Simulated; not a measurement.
Single-point calculation of GdNi

GdNi (Cmcm, 4 atoms in the cell), computed with DFT PBE, scalar-relativistic, plane waves, PAW, spin-polarised.

The structure derives from an entry of the Crystallography Open Database. Figures and captions count atoms from 1; the log counts them from 0 in places.

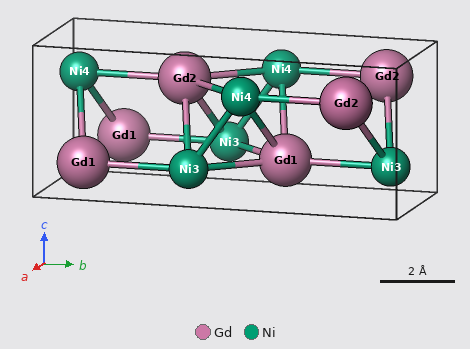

*The structure as given in the input (ball-and-stick view of the cell 2 times as large as that of the calculation, set on its symmetry axes, seen slightly off an axis; atoms are numbered from 1 in the order of the input).*

Near neighbours in the crystal (not all of them lie inside the picture): Gd has 7 Ni at 2.89 to 3.00 Å; Ni has 7 Gd at 2.89 to 3.00 Å and 2 Ni at 2.58 Å.

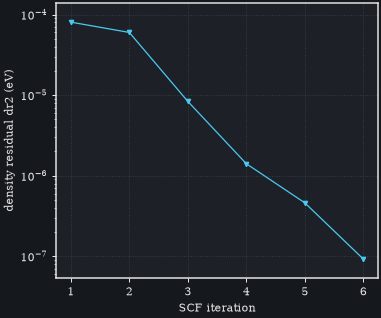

*Convergence of the self-consistent field: density residual dr2 against the SCF iteration.*

The residual falls at every step.

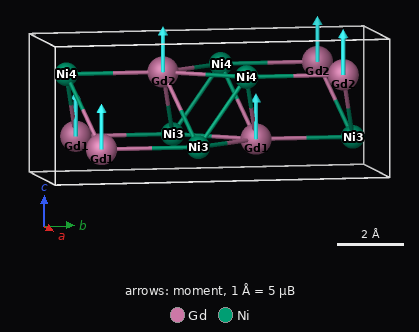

*Magnetic moments of the sites as teal arrows (ball-and-stick view of the cell 2 times as large as that of the calculation, set on its symmetry axes, seen slightly off an axis; atoms are numbered from 1 in the order of the input); small moments hardly show. The run is collinear, so the axis drawn is arbitrary.*

Site moments: Gd1, Gd2 (6.99 μB). They are counted near the atoms and needn't add up to the moment of the cell.

These pictures come from the run below.

Input file:
```yaml
crystal:
  lattice:
    - [1.891826948, -5.1811124613, 0.0]
    - [1.891826948, 5.1811124613, 0.0]
    - [0.0, 0.0, 4.2144545447]
  atoms:
    - { symbol: Gd, position: [0.8611115648, 0.1388884352, 0.25], spin: 7.69 }
    - { symbol: Gd, position: [0.1388884352, 0.8611115648, 0.75], spin: 7.69 }
    - { symbol: Ni, position: [0.5719968429, 0.4280031571, 0.25], spin: -0.05 }
    - { symbol: Ni, position: [0.4280031571, 0.5719968429, 0.75], spin: -0.05 }
basis:
  ecutwfc: 420
  ecutrho_ratio: 4
kpoints:
  mp_grid: { grid: [12, 12, 10] }
hamiltonian:
  xc: pbe
scf:
  occupations: { method: fermi_dirac, width: 0.05 }
  lower_state_search: "off"
output:
  forces: true
  stress: true
  eigenvalues: true
  populations: true
  eigenstates:
    nscf_kmesh: { grid: [10, 10, 8] }
    top_band: c60
    exchange_couplings: { magnetic: [{ species: Gd }] }
magnetization:
  spin_polarized: true
checkpoint:
  read: start.run
  write: ck
  compress: false
  write_wavefunctions: false
  write_every: 100000
```

Command:
```bash
dft run input.yaml --threads 4 --pin off --max-ram 10240MiB --backend cpu --events-out ev --progress --plain --runs-dir out
```

Output:
```
Gd: projections on atomic orbitals take those of the free atom [Kr 4d10] 4f7 5s2 5p6 5d1 6s2, of charge +0.00 (hamiltonian.pseudopotentials.projection_atoms); the dataset's partial waves leave at most 2.5e-4 of an orbital's norm unspanned inside its sphere
Engine: dft, aarch64-unknown-linux-gnu
Pseudopotentials: kind: paw
Pseudopotential: Gd, paw, valence charge 18, recommended cutoff 420 eV (normal), Gd.paw
Pseudopotential: Ni, paw, valence charge 18, recommended cutoff 420 eV (normal), Ni.paw
Functional definition: PBE
  parameter kappa = 0.804
  parameter beta = 0.06672455060314922
  exchange = pbe_x(kappa = kappa, mu = beta*pi^2/3)
  correlation = pbe_c(beta = beta)
Crystal: 4 atoms, lattice volume = 82.618 Å³
Basis set: ecut = 420 eV, 1633 PW (Γ), exchange–correlation on 80×80×60 points (8 copies of the dense FFT grid, shifted against one another)
Bands: 53, of which v1, the nominal top of the filled ones, is band 36 counted from 1 (35 counted from 0)
Symmetry: 8 space group operations
Space group: Cmcm (ITA 63), of the structure as read, at distance tolerance 4.4e-5 Å
Magnetic group: BNS 63.457 (UNI 555), of the structure as read, at distance tolerance 4.4e-5 Å
k-points: 258 of 1440
Non-local potential: Gd, projectors of the file, l = 0: 3, l = 1: 2, l = 2: 2, l = 3: 3
Non-local potential: Ni, projectors of the file, l = 0: 3, l = 1: 2, l = 2: 3, l = 3: 1
PAW form: soft (Blöchl's): semilocal exchange-correlation on the pseudo side does not see the compensation charge
PAW one-centre angular grid: Gd, 590 points (default); XC on 64 Gauss nodes
PAW one-centre angular grid: Ni, 590 points (default); XC on 64 Gauss nodes
Initial density: read from a saved state, or passed on in memory by an earlier SCF of this step, an earlier step, the calling program or the single point that the run made first
Stability of the state it starts from, as read at its close in the collinear treatment: not read negative (Ritz values of 1 − χ₀K, real part plus size of imaginary part, from 0.60 to 9.7, by its mixing steps under the symmetry group of the SCF that read it); its run was given moments
Starting moments: Σ|m| = 15.48 μB on 4 of 4 sites; this step starts from the density that it was given
Initial wavefunctions: pseudopotential atomic-orbital guess
Functional: x = pbe(κ = 0.804, μ = 0.2195149727645171), c = pbe(β = 0.06672455060314922)
iter 1 solved again at ethr=6.59e-8 eV; its pass at ethr=3.10e-3 eV (dr2=4.74e-5 eV) is discarded
SCF iter   1: F=—  HF=-30345.541460 eV  |F-HF|=—  |Δ(HF+E_count)|=         —  Δρ=2.19e-4 (↑1.43e-4 ↓2.19e-4)  dr2=8.06e-5  dr2_m=5.30e-6  M=14.421 μB ∫|m|=14.578 μB  β_m=0.30  ethr=6.59e-8  ⟨swp⟩=3.8  Hψ=173413  notcnv=0
preconditioner: auto → Kerker (q_TF=auto, 2.666 Å⁻¹)  [metal: Δε(μ)=0.004 eV  Ē_g=9.323 eV  σ=0.050 eV  W_gap=0.02  n_scr=26 (ndim 8)  ℏωp=29.5 eV  f_vac=0.000  D(μ)=3.38/eV (n_scr^D=26)]
spin=Collinear: Kerker preconditioning applied to the charge; magnetization (m = ρ↑ − ρ↓) channel mixes plain (no charge-response kernel on spin).
SCF iter   2: F=—  HF=-30345.541461 eV  |F-HF|=—  |Δ(HF+E_count)|=   1.37e-6  Δρ=1.87e-4 (↑1.87e-4 ↓1.59e-4)  dr2=6.00e-5  dr2_m=2.04e-6  M=14.423 μB ∫|m|=14.580 μB  β_m=0.25  ethr=6.59e-8  ⟨swp⟩=2.4  Hψ=40520  notcnv=0
SCF iter   3: F=—  HF=-30345.541458 eV  |F-HF|=—  |Δ(HF+E_count)|=   3.67e-6  Δρ=8.24e-5 (↑6.68e-5 ↓8.24e-5)  dr2=8.37e-6  dr2_m=1.92e-6  M=14.423 μB ∫|m|=14.580 μB  β_m=0.36  ethr=6.59e-8  ⟨swp⟩=2.0  Hψ=31679  notcnv=0
SCF iter   4: F=—  HF=-30345.541461 eV  |F-HF|=—  |Δ(HF+E_count)|=   3.01e-6  Δρ=3.55e-5 (↑2.75e-5 ↓3.55e-5)  dr2=1.41e-6  dr2_m=4.28e-7  M=14.424 μB ∫|m|=14.582 μB  β_m=0.37  ethr=1.16e-8  ⟨swp⟩=2.0  Hψ=34541  notcnv=0
SCF iter   5: F=—  HF=-30345.541462 eV  |F-HF|=—  |Δ(HF+E_count)|=   1.15e-6  Δρ=2.77e-5 (↑1.47e-5 ↓2.77e-5)  dr2=4.61e-7  dr2_m=2.65e-7  M=14.425 μB ∫|m|=14.583 μB  β_m=0.69  ethr=1.95e-9  ⟨swp⟩=2.2  Hψ=40413  notcnv=0
SCF iter   6: F=-30345.541463 eV  HF=-30345.541463 eV  |F-HF|=5.67e-8  |Δ(HF+E_count)|=   6.97e-7  Δρ=1.43e-5 (↑1.43e-5 ↓2.76e-6)  dr2=9.25e-8  dr2_m=4.97e-8  M=14.426 μB ∫|m|=14.585 μB  ethr=1.39e-10  ⟨swp⟩=3.8  Hψ=112999  notcnv=0
SCF 1 converged in 6 iterations: F = -30345.541463 eV  dr2 = 9.25e-8
  greatest PAW one-centre occupation: 1.001 electrons in one spin orbital (limit 2), on the Ni atom at site 3 (counted from 0), in its partial waves of l = 1
NSCF: frozen V_eff on 155 k-points
Exchange couplings: 0 of 5 parts done
Exchange couplings: 1 of 5 parts done
Exchange couplings: 2 of 5 parts done
Exchange couplings: 3 of 5 parts done
Exchange couplings: 4 of 5 parts done
Exchange couplings: 0 of 13 parts done
Exchange couplings: 1 of 13 parts done
Exchange couplings: 2 of 13 parts done
Exchange couplings: 3 of 13 parts done
Exchange couplings: 4 of 13 parts done
Exchange couplings: 5 of 13 parts done
Exchange couplings: 6 of 13 parts done
Exchange couplings: 7 of 13 parts done
Exchange couplings: 8 of 13 parts done
Exchange couplings: 9 of 13 parts done
Exchange couplings: 10 of 13 parts done
Exchange couplings: 11 of 13 parts done
Exchange couplings: 12 of 13 parts done
SCF converged after 6 iterations
Magnetization: 14.4258 μB (43.2129 up, 28.7871 down)
Absolute magnetization: 14.5847 μB (∫|ρ↑−ρ↓|, with the PAW one-centre terms)
Spin contamination: 0.0582 ħ² per cell (⟨S²⟩ above its minimum at these occupations)
Per-site moments (μB) at R_I (Å): [(6.991374521771088, 1.1922810011849083), (6.991374521771088, 1.1922810011849083), (-0.02987660350433425, 1.0650774080642196), (-0.029876603504335072, 1.0650774080642196)]
Free energy (F): -30345.541463 eV
Harris-Foulkes:  -30345.541463 eV  (|F-HF|=5.67e-8)
Internal energy: -30345.514011 eV  (E = F + TS)
E sigma→0 (E₀):  -30345.527737 eV
Entropy (-TS):   -0.027451 eV (-6.863 meV/atom)
Fermi energy:    14.600599 eV
--- Per-component energies (eV) ---
  E_band       = -657.088439
  E_kinetic    = 1376.148633
  E_local      = -12539.739749  (includes V_loc(G=0)·N_el)
  E_nonlocal   = 1854.541523
  E_hartree    = 5323.727310
  E_xc         = -636.224628
  E_vxc        = -724.568421  (∫ρ·V_xc dr)
  E_paw        = -16164.768256  (= ΣΔE_a)
  E_vpaw       = -1270.963586  (= ΣTr[D̂ρ^β])
  E_aug_tail   = 0.001010  (compensation charges beyond the density's cutoff)
  E_ewald      = -9559.199854
  E_smearing   = -0.027451  (= −TS)
  E_closure    = 0.000000  (closes the sum)
  Σ components = -30345.541463   (vs F -30345.541463, Δ=0.00e0)
--- Forces (eV/Å), atoms counted from 1 ---
  atom   1  Gd     0.00000000     0.00268140     0.00000000
  atom   2  Gd     0.00000000    -0.00268140     0.00000000
  atom   3  Ni     0.00000000     0.01175049     0.00000000
  atom   4  Ni     0.00000000    -0.01175049     0.00000000
  max |Σ_I F_I| component: 1.73e-18 eV/Å
--- Stress (GPa, compression-positive) ---
       -0.023581       0.000000       0.000000
        0.000000       0.064257       0.000000
        0.000000       0.000000      -0.007823
  P = ⅓ Tr σ = 0.0110 GPa (0.110 kbar)
--- Band table (eV; the first three rows and the last of 516) ---
  k-point 0 ↑: bands = ["-88.2790", "-88.2722", "-48.7085", "-48.6951", "-48.6781", "-48.6738", "-48.6709", "-48.6592", "-30.2322", "-30.1712", "-7.9384", "-7.7633", "-7.5684", "-7.4808", "-7.4680", "-7.4487", "8.2662", "10.2047", "10.2147", "10.2231", "10.2335", "10.2463", "10.2537", "10.2635", "10.2740", "10.2897", "10.2964", "10.3038", "10.3082", "10.3123", "10.3235", "11.3241", "11.7492", "12.0415", "12.1212", "12.4212", "12.8712", "13.1801", "13.2906", "13.2988", "13.4063", "13.5647", "15.4716", "15.5558", "15.5906", "16.4290", "16.6594", "16.9476", "17.7892", "18.2241", "18.9993", "19.4052", "19.8815"]
  k-point 1 ↑: bands = ["-88.2789", "-88.2724", "-48.7085", "-48.6957", "-48.6779", "-48.6732", "-48.6711", "-48.6593", "-30.2304", "-30.1725", "-7.9262", "-7.7655", "-7.5660", "-7.4852", "-7.4826", "-7.4602", "8.3853", "10.2091", "10.2152", "10.2154", "10.2336", "10.2510", "10.2562", "10.2584", "10.2751", "10.2884", "10.3043", "10.3049", "10.3073", "10.3151", "10.3186", "11.3623", "11.6976", "12.0881", "12.2731", "12.4413", "12.8199", "13.1771", "13.2691", "13.2835", "13.4259", "13.5619", "15.2933", "15.5798", "15.5870", "16.3516", "16.3765", "16.8831", "17.6787", "18.5486", "19.0008", "19.3444", "20.0012"]
  k-point 2 ↑: bands = ["-88.2784", "-88.2729", "-48.7082", "-48.6972", "-48.6774", "-48.6716", "-48.6715", "-48.6598", "-30.2254", "-30.1761", "-7.8908", "-7.7696", "-7.5590", "-7.5318", "-7.4935", "-7.4881", "8.7306", "10.2072", "10.2117", "10.2233", "10.2341", "10.2473", "10.2509", "10.2713", "10.2777", "10.2861", "10.3039", "10.3047", "10.3067", "10.3210", "10.3225", "11.4237", "11.6763", "12.2118", "12.5022", "12.5707", "12.7507", "12.9015", "13.2439", "13.4319", "13.5142", "13.5437", "14.8457", "15.4892", "15.6272", "15.8251", "16.2125", "16.6715", "17.6076", "18.9879", "19.1154", "19.2772", "20.3186"]
  k-point 257 ↓: bands = ["-88.3231", "-88.3231", "-48.7557", "-48.7557", "-48.7156", "-48.7156", "-48.7118", "-48.7118", "-27.1050", "-27.1050", "-5.7865", "-5.7865", "-5.2334", "-5.2334", "-5.1397", "-5.1397", "11.6249", "11.6249", "12.3007", "12.3007", "12.5186", "12.5186", "12.5709", "12.5709", "13.0562", "13.0562", "13.2659", "13.2659", "14.2945", "14.2945", "15.3983", "15.3983", "15.3992", "15.3992", "15.4787", "15.4787", "15.4814", "15.4814", "15.5529", "15.5529", "15.6312", "15.6312", "15.6316", "15.6316", "17.1633", "17.1633", "17.4352", "17.4352", "19.0799", "19.0799", "19.2043", "19.2043", "20.8346"]
--- Löwdin populations: 4 sites ---
  site symbol       q [e]    m [muB]
     0     Gd     18.0642     7.2455
     1     Gd     18.0642     7.2455
     2     Ni     17.7675    -0.0472
     3     Ni     17.7675    -0.0472
  spilling = 0.004675 (of n_electrons = 72.000000)
```

File populations.tsv:
```
# site	symbol	l	j	q_up	q_dn
# orbitals = lowdin
# n_electrons = 72.000000
# spilling = 0.004675
# projection_atom_Gd: [Kr 4d10] 4f7 5s2 5p6 5d1 6s2
0	Gd	0_5S	-	0.983282	0.985427
0	Gd	0_6S	-	0.403975	0.367968
0	Gd	1_5P	-	2.988400	2.977556
0	Gd	2_5D	-	1.285538	0.954953
0	Gd	3_4F	-	6.993641	0.123455
1	Gd	0_5S	-	0.983282	0.985427
1	Gd	0_6S	-	0.403975	0.367968
1	Gd	1_5P	-	2.988400	2.977556
1	Gd	2_5D	-	1.285538	0.954953
1	Gd	3_4F	-	6.993641	0.123455
2	Ni	0_3S	-	0.994611	0.994352
2	Ni	0_4S	-	0.427329	0.436923
2	Ni	1_3P	-	2.996298	2.995372
2	Ni	2_3D	-	4.441917	4.480702
3	Ni	0_3S	-	0.994611	0.994352
3	Ni	0_4S	-	0.427329	0.436923
3	Ni	1_3P	-	2.996298	2.995372
3	Ni	2_3D	-	4.441917	4.480702
```

Key numbers:

| quantity | value |
| --- | --- |
| outcome | converged |
| space group (tolerance 0.01 Å) | Cmcm (63) |
| electrons treated | 72 |
| free energy | −30345.5415 eV |
| Fermi energy | 14.601 eV |
| gap on the k-point mesh | none (metallic) |
| net moment of the cell | 14.43 μB |
| integrated absolute moment | 14.58 μB |
| pressure | 0.01 GPa |
| largest force (length of the vector) | 0.012 eV/Å |
| hardware | 4 threads of Arm Neoverse V2, 24 GiB of memory available, shared host |
| wall time | 32 min (CPU time 2.1 h) |
| peak memory | 3.8 GiB |
